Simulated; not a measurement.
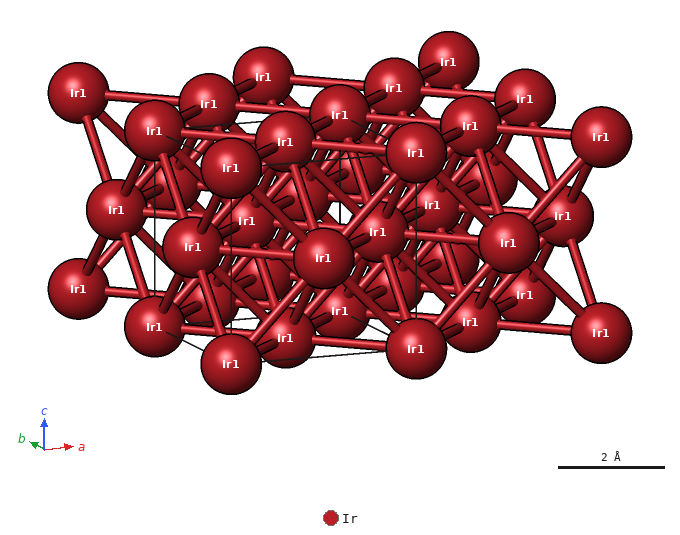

The input geometry (ball-and-stick view of the cell 4 times as large as that of the calculation, set on its symmetry axes, repeated 2 × 2 × 1, seen slightly off an axis; atoms are numbered from 1 in the order of the input).

**Ir: phonon calculation (part 1 of 2)**

System: Ir (Fm-3m, 1 atom in the cell).
Method: DFT, PBEsol, PAW with the program's default frozen-core files, scalar-relativistic; harmonic phonons by finite displacements, no spin polarisation.

The structure derives from an entry of the Crystallography Open Database. Its volume is 0.97 times that of the source entry. It belongs to a series of runs on one base structure; here: volume scaled by 0.970, PAW files. Figures and captions count atoms from 1; the log counts them from 0 in places.

Log:
```
Engine: dft, x86_64-unknown-linux-gnu
Pseudopotentials: kind: paw
Pseudopotential: Ir, paw, valence charge 17, recommended cutoff 420 eV (normal), Ir.paw
Functional definition: PBEsol
  exchange = pbesol_x
  correlation = pbesol_c
Crystal: 4 atoms, lattice volume = 54.531 Å³
Basis set: ecut = 420 eV, 1073 PW (Γ), FFT grids on a1, a2, −a1+2a2+a3, exchange–correlation on 36×64×64 points (8 copies of the dense FFT grid, shifted against one another)
Bands: 44, of which v1, the nominal top of the filled ones, is band 34 counted from 1 (33 counted from 0)
Symmetry: 16 space group operations
k-points: 531 of 2000
Non-local potential: Ir, projectors of the file, l = 0: 3, l = 1: 2, l = 2: 2, l = 3: 1
PAW form: soft (Blöchl's): semilocal exchange-correlation on the pseudo side does not see the compensation charge
PAW frozen core: Ir, regenerated for the run's functional, and the local potential with it (the file was generated under x = pbe(κ = 0.804, μ = 0.2195149727645171), c = pbe(β = 0.06672455060314922))
PAW one-centre angular grid: Ir, 590 points (default); XC on 64 Gauss nodes
Initial density: handed on by an earlier stage of this run
Initial wavefunctions: those handed on with the density
Functional: x = pbesol(κ = 0.804, μ = 0.12345679012345678), c = pbesol(β = 0.046)
SCF iter   1: F=—  HF=-47196.140182 eV  |F-HF|=—  |Δ(HF+E_count)|=         —  Δρ=2.79e-7  dr2=6.84e-12  ethr=1.00e-12  ⟨swp⟩=4.3  Hψ=66090  notcnv=0
preconditioner: auto → Kerker (q_TF=auto, 2.831 Å⁻¹)  [metal: Δε(μ)=0.015 eV  Ē_g=9.941 eV  σ=0.100 eV  W_gap=0.04  n_scr=18 (ndim 8)  ℏωp=30.2 eV  f_vac=0.000  D(μ)=2.86/eV (n_scr^D=28)]
SCF iter   2: F=-47196.140182 eV  HF=-47196.140182 eV  |F-HF|=7.28e-12  |Δ(HF+E_count)|=  2.18e-11  Δρ=1.57e-7  dr2=2.27e-12  ethr=1.00e-12  ⟨swp⟩=3.0  Hψ=47994  notcnv=0
SCF 1 converged in 2 iterations: F = -47196.140182 eV  dr2 = 2.27e-12
  greatest PAW one-centre occupation: 1.000 electrons in one spin orbital (limit 2), on the Ir atom at site 3 (counted from 0), in its partial waves of l = 0
Symmetry: 2 space group operations
k-points: 531 of 2000 (time reversal used)
iter 1 solved again at ethr=2.03e-8 eV; its pass at ethr=3.10e-3 eV (dr2=1.38e-5 eV) is discarded
SCF iter   1: F=—  HF=-47196.140156 eV  |F-HF|=—  |Δ(HF+E_count)|=         —  Δρ=2.09e-4  dr2=1.50e-5  ethr=2.03e-8  ⟨swp⟩=3.8  Hψ=106509  notcnv=0  defer=459
SCF iter   2: F=—  HF=-47196.140125 eV  |F-HF|=—  |Δ(HF+E_count)|=   3.07e-5  Δρ=1.17e-4  dr2=5.34e-6  ethr=2.03e-8  ⟨swp⟩=1.0  Hψ=22612  notcnv=0  defer=459
SCF iter   3: F=—  HF=-47196.140126 eV  |F-HF|=—  |Δ(HF+E_count)|=   9.35e-7  Δρ=1.22e-5  dr2=1.49e-7  ethr=7.85e-9  ⟨swp⟩=2.0  Hψ=31901  notcnv=0  defer=459
SCF iter   4: F=—  HF=-47196.140126 eV  |F-HF|=—  |Δ(HF+E_count)|=   3.36e-8  Δρ=2.34e-6  dr2=2.46e-9  ethr=2.19e-10  ⟨swp⟩=2.0  Hψ=31900  notcnv=0  defer=459
SCF iter   5: F=—  HF=-47196.140126 eV  |F-HF|=—  |Δ(HF+E_count)|=  2.62e-10  Δρ=4.27e-7  dr2=1.91e-10  ethr=3.62e-12  ⟨swp⟩=1.2  Hψ=22966  notcnv=0  defer=459
SCF iter   6: F=-47196.140126 eV  HF=-47196.140126 eV  |F-HF|=2.18e-11  |Δ(HF+E_count)|=  2.91e-11  Δρ=8.97e-8  dr2=5.23e-12  ethr=1.00e-12  ⟨swp⟩=4.2  Hψ=95095  notcnv=0
SCF 2 converged in 6 iterations: F = -47196.140126 eV  dr2 = 5.23e-12
  greatest PAW one-centre occupation: 1.000 electrons in one spin orbital (limit 2), on the Ir atom at site 1 (counted from 0), in its partial waves of l = 0
Symmetry: 1 space group operations
k-points: 1002 of 2000 (time reversal used)
iter 1 solved again at ethr=1.51e-8 eV; its pass at ethr=3.10e-3 eV (dr2=1.03e-5 eV) is discarded
SCF iter   1: F=—  HF=-47196.140166 eV  |F-HF|=—  |Δ(HF+E_count)|=         —  Δρ=2.01e-4  dr2=1.00e-5  ethr=1.51e-8  ⟨swp⟩=3.1  Hψ=197124  notcnv=0  defer=834
SCF iter   2: F=—  HF=-47196.140136 eV  |F-HF|=—  |Δ(HF+E_count)|=   2.98e-5  Δρ=1.14e-4  dr2=3.93e-6  ethr=1.48e-8  ⟨swp⟩=1.0  Hψ=42645  notcnv=0  defer=834
SCF iter   3: F=—  HF=-47196.140138 eV  |F-HF|=—  |Δ(HF+E_count)|=   1.93e-6  Δρ=1.12e-5  dr2=6.58e-8  ethr=5.78e-9  ⟨swp⟩=2.0  Hψ=59660  notcnv=0  defer=834
SCF iter   4: F=—  HF=-47196.140138 eV  |F-HF|=—  |Δ(HF+E_count)|=   1.70e-8  Δρ=1.74e-6  dr2=1.26e-9  ethr=9.67e-11  ⟨swp⟩=2.0  Hψ=60146  notcnv=0  defer=834
SCF iter   5: F=—  HF=-47196.140138 eV  |F-HF|=—  |Δ(HF+E_count)|=  1.67e-10  Δρ=4.06e-7  dr2=1.17e-10  ethr=1.86e-12  ⟨swp⟩=2.4  Hψ=61823  notcnv=0  defer=834
SCF iter   6: F=-47196.140138 eV  HF=-47196.140138 eV  |F-HF|=7.28e-12  |Δ(HF+E_count)|=  2.18e-11  Δρ=7.38e-8  dr2=2.80e-12  ethr=1.00e-12  ⟨swp⟩=4.1  Hψ=176827  notcnv=0
SCF 3 converged in 6 iterations: F = -47196.140138 eV  dr2 = 2.80e-12
Basis set: ecut = 420 eV, 1065 PW (Γ), FFT grids on a1, a2, −2a1−2a2+a3, exchange–correlation on 36×54×80 points (8 copies of the dense FFT grid, shifted against one another)
Symmetry: 32 space group operations
k-points: 363 of 2000
SCF iter   1: F=—  HF=-47196.140182 eV  |F-HF|=—  |Δ(HF+E_count)|=         —  Δρ=2.41e-7  dr2=6.97e-12  ethr=1.00e-12  ⟨swp⟩=4.3  Hψ=44915  notcnv=0
preconditioner: auto → Kerker (q_TF=auto, 2.831 Å⁻¹)  [metal: Δε(μ)=0.015 eV  Ē_g=9.933 eV  σ=0.100 eV  W_gap=0.04  n_scr=16 (ndim 8)  ℏωp=30.2 eV  f_vac=0.000  D(μ)=2.86/eV (n_scr^D=24)]
SCF iter   2: F=-47196.140182 eV  HF=-47196.140182 eV  |F-HF|=0.00e0  |Δ(HF+E_count)|=  1.46e-11  Δρ=1.37e-7  dr2=2.29e-12  ethr=1.00e-12  ⟨swp⟩=3.0  Hψ=39814  notcnv=0
SCF 4 converged in 2 iterations: F = -47196.140182 eV  dr2 = 2.29e-12
Symmetry: 4 space group operations
k-points: 363 of 2000 (time reversal used)
iter 1 solved again at ethr=1.72e-8 eV; its pass at ethr=3.10e-3 eV (dr2=1.17e-5 eV) is discarded
SCF iter   1: F=—  HF=-47196.140164 eV  |F-HF|=—  |Δ(HF+E_count)|=         —  Δρ=2.21e-4  dr2=1.34e-5  ethr=1.72e-8  ⟨swp⟩=3.3  Hψ=70807  notcnv=0  defer=307
preconditioner: auto → Kerker (q_TF=auto, 2.831 Å⁻¹)  [metal: Δε(μ)=0.014 eV  Ē_g=9.933 eV  σ=0.100 eV  W_gap=0.03  n_scr=16 (ndim 8)  ℏωp=30.2 eV  f_vac=0.000  D(μ)=2.86/eV (n_scr^D=24)]
SCF iter   2: F=—  HF=-47196.140132 eV  |F-HF|=—  |Δ(HF+E_count)|=   3.14e-5  Δρ=1.23e-4  dr2=5.18e-6  ethr=1.72e-8  ⟨swp⟩=1.0  Hψ=15326  notcnv=0  defer=307
SCF iter   3: F=—  HF=-47196.140131 eV  |F-HF|=—  |Δ(HF+E_count)|=   1.53e-6  Δρ=1.30e-5  dr2=1.05e-7  ethr=7.62e-9  ⟨swp⟩=2.0  Hψ=21670  notcnv=0  defer=307
SCF iter   4: F=—  HF=-47196.140131 eV  |F-HF|=—  |Δ(HF+E_count)|=   3.09e-8  Δρ=2.13e-6  dr2=8.19e-10  ethr=1.54e-10  ⟨swp⟩=2.0  Hψ=21768  notcnv=0  defer=307
SCF iter   5: F=—  HF=-47196.140131 eV  |F-HF|=—  |Δ(HF+E_count)|=  3.64e-11  Δρ=3.47e-7  dr2=5.60e-11  ethr=1.20e-12  ⟨swp⟩=2.5  Hψ=26688  notcnv=0  defer=307
SCF iter   6: F=-47196.140131 eV  HF=-47196.140131 eV  |F-HF|=7.28e-12  |Δ(HF+E_count)|=  2.18e-11  Δρ=4.13e-8  dr2=4.40e-13  ethr=1.00e-12  ⟨swp⟩=5.0  Hψ=60314  notcnv=0
SCF 5 converged in 6 iterations: F = -47196.140131 eV  dr2 = 4.40e-13
  greatest PAW one-centre occupation: 1.000 electrons in one spin orbital (limit 2), on the Ir atom at site 0 (counted from 0), in its partial waves of l = 0
k-points: 561 of 2000 (time reversal used)
iter 1 solved again at ethr=1.41e-8 eV; its pass at ethr=3.10e-3 eV (dr2=9.60e-6 eV) is discarded
SCF iter   1: F=—  HF=-47196.140164 eV  |F-HF|=—  |Δ(HF+E_count)|=         —  Δρ=1.97e-4  dr2=8.18e-6  ethr=1.41e-8  ⟨swp⟩=3.1  Hψ=108376  notcnv=0  defer=510
SCF iter   2: F=—  HF=-47196.140135 eV  |F-HF|=—  |Δ(HF+E_count)|=   2.92e-5  Δρ=1.11e-4  dr2=2.93e-6  ethr=1.20e-8  ⟨swp⟩=1.0  Hψ=23703  notcnv=0  defer=510
SCF iter   3: F=—  HF=-47196.140135 eV  |F-HF|=—  |Δ(HF+E_count)|=   1.20e-7  Δρ=1.00e-5  dr2=9.66e-8  ethr=4.31e-9  ⟨swp⟩=2.0  Hψ=32422  notcnv=0  defer=510
SCF iter   4: F=—  HF=-47196.140135 eV  |F-HF|=—  |Δ(HF+E_count)|=   1.74e-8  Δρ=1.72e-6  dr2=3.20e-9  ethr=1.42e-10  ⟨swp⟩=2.1  Hψ=32092  notcnv=0  defer=510
SCF iter   5: F=—  HF=-47196.140135 eV  |F-HF|=—  |Δ(HF+E_count)|=  4.37e-10  Δρ=4.12e-7  dr2=2.54e-10  ethr=4.70e-12  ⟨swp⟩=2.1  Hψ=31597  notcnv=0  defer=510
SCF iter   6: F=-47196.140135 eV  HF=-47196.140135 eV  |F-HF|=0.00e0  |Δ(HF+E_count)|=  4.37e-11  Δρ=8.66e-8  dr2=4.31e-12  ethr=1.00e-12  ⟨swp⟩=4.3  Hψ=100186  notcnv=0
SCF 6 converged in 6 iterations: F = -47196.140135 eV  dr2 = 4.31e-12
Basis set: ecut = 420 eV, 1097 PW (Γ), FFT grids on a1, a2, −a1−a2+a3, exchange–correlation on 36×36×120 points (8 copies of the dense FFT grid, shifted against one another)
Symmetry: 48 space group operations
k-points: 198 of 2000
SCF iter   1: F=—  HF=-47196.140182 eV  |F-HF|=—  |Δ(HF+E_count)|=         —  Δρ=4.09e-7  dr2=1.71e-11  ethr=1.00e-12  ⟨swp⟩=4.1  Hψ=24467  notcnv=0
preconditioner: auto → Kerker (q_TF=auto, 2.831 Å⁻¹)  [metal: Δε(μ)=0.015 eV  Ē_g=10.022 eV  σ=0.100 eV  W_gap=0.04  n_scr=18 (ndim 8)  ℏωp=30.2 eV  f_vac=0.000  D(μ)=2.86/eV (n_scr^D=32)]
SCF iter   2: F=-47196.140182 eV  HF=-47196.140182 eV  |F-HF|=2.18e-11  |Δ(HF+E_count)|=  7.28e-12  Δρ=2.26e-7  dr2=5.06e-12  ethr=1.00e-12  ⟨swp⟩=3.0  Hψ=23006  notcnv=0
SCF 7 converged in 2 iterations: F = -47196.140182 eV  dr2 = 5.06e-12
iter 1 solved again at ethr=2.24e-8 eV; its pass at ethr=3.10e-3 eV (dr2=1.52e-5 eV) is discarded
SCF iter   1: F=—  HF=-47196.140186 eV  |F-HF|=—  |Δ(HF+E_count)|=         —  Δρ=1.99e-4  dr2=1.08e-5  ethr=2.24e-8  ⟨swp⟩=3.7  Hψ=104727  notcnv=0  defer=420
SCF iter   2: F=—  HF=-47196.140146 eV  |F-HF|=—  |Δ(HF+E_count)|=   3.93e-5  Δρ=1.11e-4  dr2=3.53e-6  ethr=1.59e-8  ⟨swp⟩=1.0  Hψ=22600  notcnv=0  defer=420
SCF iter   3: F=—  HF=-47196.140149 eV  |F-HF|=—  |Δ(HF+E_count)|=   2.80e-6  Δρ=9.13e-6  dr2=6.18e-8  ethr=5.20e-9  ⟨swp⟩=2.3  Hψ=30629  notcnv=0  defer=420
SCF iter   4: F=—  HF=-47196.140149 eV  |F-HF|=—  |Δ(HF+E_count)|=   1.74e-8  Δρ=1.97e-6  dr2=1.91e-9  ethr=9.09e-11  ⟨swp⟩=2.0  Hψ=31418  notcnv=0  defer=420
SCF iter   5: F=—  HF=-47196.140149 eV  |F-HF|=—  |Δ(HF+E_count)|=  4.07e-10  Δρ=3.56e-7  dr2=9.55e-11  ethr=2.82e-12  ⟨swp⟩=2.0  Hψ=30790  notcnv=0  defer=420
SCF iter   6: F=-47196.140149 eV  HF=-47196.140149 eV  |F-HF|=7.28e-12  |Δ(HF+E_count)|=  2.18e-11  Δρ=6.52e-8  dr2=1.91e-12  ethr=1.00e-12  ⟨swp⟩=5.1  Hψ=88960  notcnv=0
SCF 8 converged in 6 iterations: F = -47196.140149 eV  dr2 = 1.91e-12
Basis set: ecut = 420 eV, 1053 PW (Γ), FFT grids on a1, a2, −2a1+2a2+a3, exchange–correlation on 36×36×108 points (8 copies of the dense FFT grid, shifted against one another)
Symmetry: 64 space group operations
SCF iter   1: F=—  HF=-47196.140182 eV  |F-HF|=—  |Δ(HF+E_count)|=         —  Δρ=3.18e-7  dr2=8.48e-12  ethr=1.00e-12  ⟨swp⟩=4.2  Hψ=24574  notcnv=0
preconditioner: auto → Kerker (q_TF=auto, 2.831 Å⁻¹)  [metal: Δε(μ)=0.015 eV  Ē_g=9.929 eV  σ=0.100 eV  W_gap=0.04  n_scr=18 (ndim 8)  ℏωp=30.2 eV  f_vac=0.000  D(μ)=2.86/eV (n_scr^D=26)]
SCF iter   2: F=-47196.140182 eV  HF=-47196.140182 eV  |F-HF|=7.28e-12  |Δ(HF+E_count)|=  7.28e-12  Δρ=1.79e-7  dr2=2.81e-12  ethr=1.00e-12  ⟨swp⟩=3.0  Hψ=17990  notcnv=0
SCF 9 converged in 2 iterations: F = -47196.140182 eV  dr2 = 2.81e-12
iter 1 solved again at ethr=2.23e-8 eV; its pass at ethr=3.10e-3 eV (dr2=1.52e-5 eV) is discarded
SCF iter   1: F=—  HF=-47196.140199 eV  |F-HF|=—  |Δ(HF+E_count)|=         —  Δρ=2.02e-4  dr2=1.13e-5  ethr=2.23e-8  ⟨swp⟩=3.8  Hψ=106814  notcnv=0  defer=499
SCF iter   2: F=—  HF=-47196.140140 eV  |F-HF|=—  |Δ(HF+E_count)|=   5.89e-5  Δρ=1.12e-4  dr2=3.60e-6  ethr=1.67e-8  ⟨swp⟩=1.0  Hψ=22538  notcnv=0  defer=499
SCF iter   3: F=—  HF=-47196.140139 eV  |F-HF|=—  |Δ(HF+E_count)|=   7.09e-7  Δρ=9.89e-6  dr2=5.66e-8  ethr=5.29e-9  ⟨swp⟩=2.5  Hψ=31341  notcnv=0  defer=499
SCF iter   4: F=—  HF=-47196.140139 eV  |F-HF|=—  |Δ(HF+E_count)|=   1.56e-8  Δρ=1.81e-6  dr2=9.44e-10  ethr=8.32e-11  ⟨swp⟩=2.0  Hψ=31791  notcnv=0  defer=499
SCF iter   5: F=—  HF=-47196.140139 eV  |F-HF|=—  |Δ(HF+E_count)|=  1.46e-10  Δρ=2.76e-7  dr2=5.00e-11  ethr=1.39e-12  ⟨swp⟩=2.2  Hψ=32396  notcnv=0  defer=499
SCF iter   6: F=-47196.140139 eV  HF=-47196.140139 eV  |F-HF|=0.00e0  |Δ(HF+E_count)|=    0.00e0  Δρ=4.43e-8  dr2=2.13e-12  ethr=1.00e-12  ⟨swp⟩=5.0  Hψ=88614  notcnv=0
SCF 10 converged in 6 iterations: F = -47196.140139 eV  dr2 = 2.13e-12
Basis set: ecut = 420 eV, 1065 PW (Γ), FFT grids on a1, a2, 2a1−a2+a3, exchange–correlation on 64×54×60 points (8 copies of the dense FFT grid, shifted against one another)
Bands: 43, of which v1, the nominal top of the filled ones, is band 34 counted from 1 (33 counted from 0)
k-points: 183 of 2000
```

Cost: the PBEsol phonon run behind this needed 6.1 min (wall time) on 2 threads of Intel Xeon Platinum 8259CL (Skylake/Cascade Lake), with a peak memory of 2.2 GiB. Command: `dft run input.yaml --threads 2 --pin off --max-ram 5120MiB --backend cpu --events-out ev --progress --plain --runs-dir out`. The host was shared, and the program was a development build.
